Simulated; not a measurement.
# Geometry relaxation, with input and output: Al18SeN17 (charge +1) (part 1 of 3)

The run: geometry relaxation of Al18SeN17 (defect cell, 36 atoms in the cell, total charge +1). Method and program: DFT PBEsol, scalar-relativistic, plane waves, PAW, no spin polarisation.

The structure derives from a Materials Project entry. It belongs to a series of runs on one base structure; here: Se_N, charge +1, atoms relaxed at the host's cell. Figures and captions count atoms from 1; the log counts them from 0 in places.

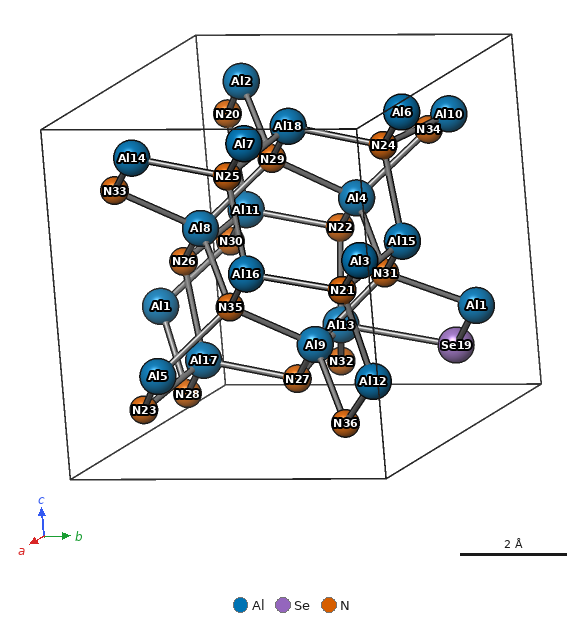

*The input geometry (ball-and-stick view of the cell of the calculation, seen slightly off an axis; atoms are numbered from 1 in the order of the input). An atom can appear more than once, as a periodic image.*

Input file
```yaml
crystal:
  lattice:
    - [-4.6706711528, -2.6966132474, -4.9836450158]
    - [0.0, 5.3932264948, -4.9836450158]
    - [4.6706711528, -2.6966132474, -4.9836450158]
  atoms:
    - { symbol: Al, position: [0.308234142, 0.9749008087, 0.308234142] }
    - { symbol: Al, position: [0.2787967838, 0.2752569436, 0.9426338381] }
    - { symbol: Al, position: [0.9426338381, 0.9454634505, 0.6085902769] }
    - { symbol: Al, position: [0.2787967838, 0.6093005048, 0.6085902769] }
    - { symbol: Al, position: [0.9426338381, 0.2752569436, 0.2787967838] }
    - { symbol: Al, position: [0.6085902769, 0.9454634505, 0.9426338381] }
    - { symbol: Al, position: [0.9437215456, 0.6103882123, 0.9437215456] }
    - { symbol: Al, position: [0.6124862336, 0.2791529003, 0.6124862336] }
    - { symbol: Al, position: [0.6085902769, 0.6093005048, 0.2787967838] }
    - { symbol: Al, position: [0.2341596799, 0.9008263465, 0.8361288976] }
    - { symbol: Al, position: [0.2215698644, 0.2270825611, 0.5604158944] }
    - { symbol: Al, position: [0.8361288976, 0.9008263465, 0.2341596799] }
    - { symbol: Al, position: [0.2341596799, 0.5027955642, 0.2341596799] }
    - { symbol: Al, position: [0.88848965, 0.2228624089, 0.88848965] }
    - { symbol: Al, position: [0.5604158944, 0.8882365311, 0.5604158944] }
    - { symbol: Al, position: [0.88848965, 0.5551563167, 0.5561957422] }
    - { symbol: Al, position: [0.5604158944, 0.2270825611, 0.2215698644] }
    - { symbol: Al, position: [0.5561957422, 0.5551563167, 0.88848965] }
    - { symbol: Se, position: [0.1535234194, 0.8201900861, 0.1535234194] }
    - { symbol: "N", position: [0.1492486807, 0.1561062587, 0.815441174] }
    - { symbol: "N", position: [0.815441174, 0.8159153474, 0.489439592] }
    - { symbol: "N", position: [0.1492486807, 0.4821078407, 0.489439592] }
    - { symbol: "N", position: [0.815441174, 0.1561062587, 0.1492486807] }
    - { symbol: "N", position: [0.489439592, 0.8159153474, 0.815441174] }
    - { symbol: "N", position: [0.816167399, 0.4828340656, 0.816167399] }
    - { symbol: "N", position: [0.4836575245, 0.1503241912, 0.4836575245] }
    - { symbol: "N", position: [0.489439592, 0.4821078407, 0.1492486807] }
    - { symbol: "N", position: [0.4357815361, 0.1024482028, 0.0928539938] }
    - { symbol: "N", position: [0.4276536742, 0.4285438736, 0.7618772069] }
    - { symbol: "N", position: [0.0928539938, 0.1024482028, 0.4357815361] }
    - { symbol: "N", position: [0.4357815361, 0.7595206605, 0.4357815361] }
    - { symbol: "N", position: [0.0921774747, 0.420370655, 0.0921774747] }
    - { symbol: "N", position: [0.7618772069, 0.0943203409, 0.7618772069] }
    - { symbol: "N", position: [0.0921774747, 0.7588441414, 0.7537039883] }
    - { symbol: "N", position: [0.7618772069, 0.4285438736, 0.4276536742] }
    - { symbol: "N", position: [0.7537039883, 0.7588441414, 0.0921774747] }
  host:
    lattice:
      - [3.1137807686, 0.0, 0.0]
      - [-1.5568903843, 2.6966132474, 0.0]
      - [0.0, 0.0, 4.9836450158]
    atoms:
      - { symbol: Al, position: [0.6666666667, 0.3333333333, 0.4990218916] }
      - { symbol: Al, position: [0.3333333333, 0.6666666667, 0.9990218916] }
      - { symbol: "N", position: [0.6666666667, 0.3333333333, 0.8809781084] }
      - { symbol: "N", position: [0.3333333333, 0.6666666667, 0.3809781084] }
total_charge: 1
basis:
  ecutwfc: 420
  xc_grid: 2
kpoints:
  mp_grid: { grid: [2, 2, 2], shift: [0.5, 0.5, 0.5] }
hamiltonian:
  xc: pbesol
scf:
  occupations: { method: gaussian, width: 0.02 }
output:
  forces: true
  stress: false
  eigenvalues: true
  charged_corrections:
    defect_position: [0.15078507, 0.81745174, 0.15078507]
    epsilon: [[8.2039, 0.0, 0.0], [0.0, 8.2039, 0.0], [0.0, 0.0, 9.7608]]
  write_density: true
  write_potential: true
  elf: true
  volumetric_format: npy
relax:
  adjacent_minimum: "off"
  f_tol: 0.03
  max_steps: 40
```

Machine: 8 threads of Arm Neoverse V1, 24 GiB of memory available, shared host.

Launched with:
```bash
dft run input.yaml --threads 8 --pin off --max-ram 16384MiB --backend cpu --events-out ev --progress --plain --runs-dir out
```

The program's output
```
Engine: dft, aarch64-unknown-linux-gnu
Pseudopotentials: kind: paw
Pseudopotential: Al, paw, valence charge 3, recommended cutoff 420 eV (normal), Al.paw
Pseudopotential: Se, paw, valence charge 16, recommended cutoff 420 eV (normal), Se.paw
Pseudopotential: N, paw, valence charge 5, recommended cutoff 420 eV (normal), N.paw
Functional definition: PBEsol
  exchange = pbesol_x
  correlation = pbesol_c
Crystal: 36 atoms, lattice volume = 376.614 Å³
Basis set: ecut = 420 eV, 7361 PW (Γ), exchange–correlation on 100×100×100 points (8 copies of the dense FFT grid, shifted against one another)
Bands: 113, of which v1, the nominal top of the filled ones, is band 77 counted from 1 (76 counted from 0)
Symmetry: 6 space group operations
Space group: R3m (ITA 160), of the structure as read, at distance tolerance 7.2e-5 Å
k-points: 2 of 8 (time reversal used)
Non-local potential: Al, projectors of the file, l = 0: 2, l = 1: 2, l = 2: 1
Non-local potential: Se, projectors of the file, l = 0: 2, l = 1: 2, l = 2: 3, l = 3: 1
Non-local potential: N, projectors of the file, l = 0: 2, l = 1: 2, l = 2: 1
PAW form: soft (Blöchl's): semilocal exchange-correlation on the pseudo side does not see the compensation charge
PAW frozen core: Al, regenerated for the run's functional, and the local potential with it (the file was generated under x = pbe(κ = 0.804, μ = 0.2195149727645171), c = pbe(β = 0.06672455060314922))
PAW frozen core: Se, regenerated for the run's functional, and the local potential with it (the file was generated under x = pbe(κ = 0.804, μ = 0.2195149727645171), c = pbe(β = 0.06672455060314922))
PAW frozen core: N, regenerated for the run's functional, and the local potential with it (the file was generated under x = pbe(κ = 0.804, μ = 0.2195149727645171), c = pbe(β = 0.06672455060314922))
PAW one-centre angular grid: Al, 110 points (default); XC on 64 Gauss nodes
PAW one-centre angular grid: Se, 590 points (default); XC on 64 Gauss nodes
PAW one-centre angular grid: N, 110 points (default); XC on 64 Gauss nodes
Initial density: superposition of atomic densities (neutral atoms scaled as one to the charged cell's electrons: chi_scale 0, normalization atom), corrected by the library's trained network
Initial wavefunctions: pseudopotential atomic-orbital guess
Functional: x = pbesol(κ = 0.804, μ = 0.12345679012345678), c = pbesol(β = 0.046)
SCF iter   1: F=—  HF=-21358.704840 eV  |F-HF|=—  |Δ(HF+E_count)|=         —  Δρ=5.70e-3  dr2=1.54e-1  ethr=1.77e-3  ⟨swp⟩=6.0  Hψ=1012  notcnv=0  defer=31
preconditioner: auto → Resta (q_TF=auto, 2.351 Å⁻¹)  ε∞=4.1  [insulator: Δε(μ)=4.580 eV  Ē_g=12.948 eV  σ=0.020 eV  W_gap=1.00  n_scr=92 (ndim 8)  ℏωp=23.0 eV  f_vac=0.000  D(μ)=0.00/eV (n_scr^D=0)  ε∞_Penn≈4.1]
SCF iter   2: F=—  HF=-21358.653990 eV  |F-HF|=—  |Δ(HF+E_count)|=   5.08e-2  Δρ=2.79e-3  dr2=2.73e-2  ethr=9.97e-5  ⟨swp⟩=2.0  Hψ=422  notcnv=0  defer=64
SCF iter   3: F=—  HF=-21358.640485 eV  |F-HF|=—  |Δ(HF+E_count)|=   1.35e-2  Δρ=8.93e-4  dr2=2.65e-3  ethr=1.77e-5  ⟨swp⟩=2.5  Hψ=325  notcnv=0  defer=64
SCF iter   4: F=—  HF=-21358.639679 eV  |F-HF|=—  |Δ(HF+E_count)|=   8.06e-4  Δρ=2.16e-4  dr2=1.23e-4  ethr=1.72e-6  ⟨swp⟩=2.0  Hψ=324  notcnv=0  defer=64
SCF iter   5: F=—  HF=-21358.639665 eV  |F-HF|=—  |Δ(HF+E_count)|=   1.44e-5  Δρ=9.41e-5  dr2=3.73e-5  ethr=8.00e-8  ⟨swp⟩=2.0  Hψ=346  notcnv=0  defer=64
SCF iter   6: F=-21358.639656 eV  HF=-21358.639656 eV  |F-HF|=5.51e-7  |Δ(HF+E_count)|=   8.04e-6  Δρ=2.26e-5  dr2=1.80e-6  ethr=1.46e-8  ⟨swp⟩=20.0  Hψ=2251  notcnv=0
SCF 1 converged in 6 iterations: F = -21358.639656 eV  dr2 = 1.80e-6
  greatest PAW one-centre occupation: 1.000 electrons in one spin orbital (limit 2), on the Se atom at site 18 (counted from 0), in its partial waves of l = 2
relax step   1: F+E_penalty+E_count = -21358.63965593 eV  Δ(F+E_penalty+E_count) = +0.000e0 eV  max|allowed force component| = 7.409e-1 eV/Å  Δτ_max = 0.0000 Å  (6 SCF iters, dr2 threshold 2.25e-5 eV, accepted)
Initial density: handed on by an earlier stage of this run
Initial wavefunctions: those handed on with the density
iter 1 solved again at ethr=1.48e-5 eV; its pass at ethr=3.10e-3 eV (dr2=2.28e-2 eV) is discarded
SCF iter   1: F=—  HF=-21358.754978 eV  |F-HF|=—  |Δ(HF+E_count)|=         —  Δρ=2.08e-3  dr2=2.29e-2  ethr=1.48e-5  ⟨swp⟩=2.5  Hψ=627  notcnv=0  defer=60
preconditioner: auto → Resta (q_TF=auto, 2.351 Å⁻¹)  ε∞=4.1  [insulator: Δε(μ)=4.731 eV  Ē_g=12.976 eV  σ=0.020 eV  W_gap=1.00  n_scr=92 (ndim 8)  ℏωp=23.0 eV  f_vac=0.000  D(μ)=0.00/eV (n_scr^D=0)  ε∞_Penn≈4.1]
SCF iter   2: F=—  HF=-21358.749434 eV  |F-HF|=—  |Δ(HF+E_count)|=   5.54e-3  Δρ=1.12e-3  dr2=5.74e-3  ethr=1.48e-5  ⟨swp⟩=2.0  Hψ=217  notcnv=0  defer=60
SCF iter   3: F=—  HF=-21358.747744 eV  |F-HF|=—  |Δ(HF+E_count)|=   1.69e-3  Δρ=3.61e-4  dr2=5.47e-4  ethr=3.73e-6  ⟨swp⟩=2.0  Hψ=280  notcnv=0  defer=60
SCF iter   4: F=—  HF=-21358.747617 eV  |F-HF|=—  |Δ(HF+E_count)|=   1.27e-4  Δρ=9.48e-5  dr2=3.71e-5  ethr=3.55e-7  ⟨swp⟩=2.0  Hψ=325  notcnv=0  defer=60
SCF iter   5: F=-21358.747611 eV  HF=-21358.747611 eV  |F-HF|=5.18e-7  |Δ(HF+E_count)|=   5.57e-6  Δρ=1.95e-5  dr2=1.58e-6  ethr=2.23e-8  ⟨swp⟩=19.0  Hψ=2125  notcnv=0
SCF 2 converged in 5 iterations: F = -21358.747611 eV  dr2 = 1.58e-6
relax step   2: F+E_penalty+E_count = -21358.74761096 eV  Δ(F+E_penalty+E_count) = -1.080e-1 eV  max|allowed force component| = 2.344e-1 eV/Å  Δτ_max = 0.0358 Å  (5 SCF iters, dr2 threshold 3.43e-5 eV, accepted)
SCF iter   1: F=—  HF=-21358.762510 eV  |F-HF|=—  |Δ(HF+E_count)|=         —  Δρ=9.55e-4  dr2=6.15e-3  ethr=1.99e-5  ⟨swp⟩=3.0  Hψ=444  notcnv=0  defer=60
preconditioner: auto → Resta (q_TF=auto, 2.351 Å⁻¹)  ε∞=4.1  [insulator: Δε(μ)=4.775 eV  Ē_g=12.973 eV  σ=0.020 eV  W_gap=1.00  n_scr=92 (ndim 8)  ℏωp=23.0 eV  f_vac=0.000  D(μ)=0.00/eV (n_scr^D=0)  ε∞_Penn≈4.1]
SCF iter   2: F=—  HF=-21358.760891 eV  |F-HF|=—  |Δ(HF+E_count)|=   1.62e-3  Δρ=4.50e-4  dr2=1.15e-3  ethr=3.99e-6  ⟨swp⟩=1.0  Hψ=260  notcnv=0  defer=60
SCF iter   3: F=—  HF=-21358.760903 eV  |F-HF|=—  |Δ(HF+E_count)|=   1.12e-5  Δρ=1.16e-4  dr2=4.98e-5  ethr=7.44e-7  ⟨swp⟩=2.0  Hψ=274  notcnv=0  defer=60
SCF iter   4: F=—  HF=-21358.760892 eV  |F-HF|=—  |Δ(HF+E_count)|=   1.04e-5  Δρ=4.28e-5  dr2=5.83e-6  ethr=3.23e-8  ⟨swp⟩=2.0  Hψ=301  notcnv=0  defer=60
SCF iter   5: F=-21358.760891 eV  HF=-21358.760891 eV  |F-HF|=1.64e-7  |Δ(HF+E_count)|=   8.81e-7  Δρ=9.92e-6  dr2=3.83e-7  ethr=2.23e-9  ⟨swp⟩=18.5  Hψ=1770  notcnv=0
SCF 3 converged in 5 iterations: F = -21358.760891 eV  dr2 = 3.83e-7
relax step   3: F+E_penalty+E_count = -21358.76089120 eV  Δ(F+E_penalty+E_count) = -1.328e-2 eV  max|allowed force component| = 1.961e-1 eV/Å  Δτ_max = 0.0195 Å  (5 SCF iters, dr2 threshold 3.44e-6 eV, accepted)
SCF iter   1: F=—  HF=-21358.765949 eV  |F-HF|=—  |Δ(HF+E_count)|=         —  Δρ=7.84e-4  dr2=3.01e-3  ethr=3.55e-5  ⟨swp⟩=3.0  Hψ=442  notcnv=0  defer=60
preconditioner: auto → Resta (q_TF=auto, 2.351 Å⁻¹)  ε∞=4.1  [insulator: Δε(μ)=4.776 eV  Ē_g=12.974 eV  σ=0.020 eV  W_gap=1.00  n_scr=92 (ndim 8)  ℏωp=23.0 eV  f_vac=0.000  D(μ)=0.00/eV (n_scr^D=0)  ε∞_Penn≈4.1]
SCF iter   2: F=—  HF=-21358.765538 eV  |F-HF|=—  |Δ(HF+E_count)|=   4.11e-4  Δρ=3.83e-4  dr2=6.16e-4  ethr=1.96e-6  ⟨swp⟩=1.0  Hψ=260  notcnv=0  defer=60
SCF iter   3: F=—  HF=-21358.765377 eV  |F-HF|=—  |Δ(HF+E_count)|=   1.61e-4  Δρ=1.36e-4  dr2=7.32e-5  ethr=4.00e-7  ⟨swp⟩=2.0  Hψ=283  notcnv=0  defer=60
SCF iter   4: F=—  HF=-21358.765362 eV  |F-HF|=—  |Δ(HF+E_count)|=   1.55e-5  Δρ=3.66e-5  dr2=4.47e-6  ethr=4.76e-8  ⟨swp⟩=2.0  Hψ=301  notcnv=0  defer=60
SCF iter   5: F=-21358.765361 eV  HF=-21358.765361 eV  |F-HF|=2.30e-7  |Δ(HF+E_count)|=   6.43e-7  Δρ=8.90e-6  dr2=3.20e-7  ethr=2.50e-9  ⟨swp⟩=16.0  Hψ=1691  notcnv=0
SCF 4 converged in 5 iterations: F = -21358.765361 eV  dr2 = 3.20e-7
  Residual-converged pass: ⟨swp⟩=1.0  Hψ=234  notcnv=0  max |occ|·‖R‖ = 6.9e-9 eV (tolerance 1.0e-8 eV)  dr2=3.20e-7  dr2_onsite=1.74e-8  max |Δocc| = 0.0e0
relax step   4: F+E_penalty+E_count = -21358.76536105 eV  Δ(F+E_penalty+E_count) = -4.470e-3 eV  max|allowed force component| = 9.209e-2 eV/Å  Δτ_max = 0.0230 Å  (5 SCF iters, dr2 threshold 3.85e-6 eV, accepted)
SCF iter   1: F=—  HF=-21358.766445 eV  |F-HF|=—  |Δ(HF+E_count)|=         —  Δρ=5.00e-4  dr2=1.24e-3  ethr=7.34e-6  ⟨swp⟩=3.0  Hψ=439  notcnv=0  defer=60
preconditioner: auto → Resta (q_TF=auto, 2.351 Å⁻¹)  ε∞=4.1  [insulator: Δε(μ)=4.766 eV  Ē_g=12.973 eV  σ=0.020 eV  W_gap=1.00  n_scr=92 (ndim 8)  ℏωp=23.0 eV  f_vac=0.000  D(μ)=0.00/eV (n_scr^D=0)  ε∞_Penn≈4.1]
SCF iter   2: F=—  HF=-21358.766499 eV  |F-HF|=—  |Δ(HF+E_count)|=   5.48e-5  Δρ=2.40e-4  dr2=2.37e-4  ethr=8.05e-7  ⟨swp⟩=2.0  Hψ=327  notcnv=0  defer=60
SCF iter   3: F=—  HF=-21358.766433 eV  |F-HF|=—  |Δ(HF+E_count)|=   6.69e-5  Δρ=9.58e-5  dr2=3.93e-5  ethr=1.54e-7  ⟨swp⟩=2.0  Hψ=287  notcnv=0  defer=60
SCF iter   4: F=-21358.766423 eV  HF=-21358.766423 eV  |F-HF|=3.55e-7  |Δ(HF+E_count)|=   9.22e-6  Δρ=2.08e-5  dr2=1.26e-6  ethr=1.21e-9  ⟨swp⟩=13.5  Hψ=1804  notcnv=0
SCF 5 converged in 4 iterations: F = -21358.766423 eV  dr2 = 1.26e-6
relax step   5: F+E_penalty+E_count = -21358.76642295 eV  Δ(F+E_penalty+E_count) = -1.062e-3 eV  max|allowed force component| = 1.528e-2 eV/Å  Δτ_max = 0.0142 Å  (4 SCF iters, dr2 threshold 1.87e-6 eV, accepted)
iter 1 solved again at ethr=8.28e-10 eV; its pass at ethr=3.10e-3 eV (dr2=1.27e-6 eV) is discarded
SCF iter   1: F=—  HF=-21358.766349 eV  |F-HF|=—  |Δ(HF+E_count)|=         —  Δρ=2.12e-5  dr2=1.28e-6  ethr=8.28e-10  ⟨swp⟩=1.0  Hψ=536  notcnv=0
preconditioner: auto → Resta (q_TF=auto, 2.351 Å⁻¹)  ε∞=4.1  [insulator: Δε(μ)=4.763 eV  Ē_g=12.973 eV  σ=0.020 eV  W_gap=1.00  n_scr=92 (ndim 8)  ℏωp=23.0 eV  f_vac=0.000  D(μ)=0.00/eV (n_scr^D=0)  ε∞_Penn≈4.1]
SCF iter   2: F=—  HF=-21358.766423 eV  |F-HF|=—  |Δ(HF+E_count)|=   7.42e-5  Δρ=1.14e-5  dr2=4.32e-7  ethr=8.28e-10  ⟨swp⟩=2.0  Hψ=310  notcnv=0
SCF iter   3: F=-21358.766423 eV  HF=-21358.766423 eV  |F-HF|=6.18e-8  |Δ(HF+E_count)|=   2.61e-8  Δρ=5.09e-6  dr2=8.94e-8  ethr=6.49e-11  ⟨swp⟩=6.0  Hψ=1162  notcnv=0
SCF 6 converged in 3 iterations: F = -21358.766423 eV  dr2 = 8.94e-8
relax step   6: F+E_penalty+E_count = -21358.76642310 eV  Δ(F+E_penalty+E_count) = -1.462e-7 eV  max|allowed force component| = 1.535e-2 eV/Å  Δτ_max = 0.0000 Å  (3 SCF iters, accepted)
```

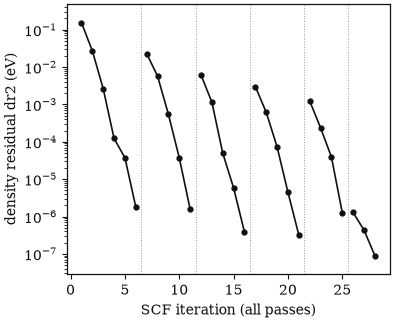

*Convergence of the self-consistent field: density residual dr2 against the SCF iteration. The dotted lines part the SCF passes of the relaxation: geometry steps, rejected trials and re-solves on a re-selected basis.*

The 6 passes take 3 to 6 iterations each, 28 in all.

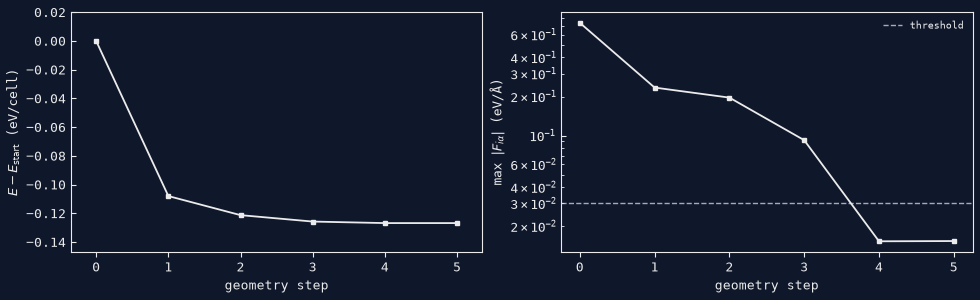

*Progress of the relaxation, step by step (the first geometry is step 0 here and step 1 in the log).*

Cost: the PBEsol relaxation behind this (36 atoms in its input) took 15 s (wall time) on 8 threads of Arm Neoverse V1. The machine was shared, so the time is rough. The program was a development build.
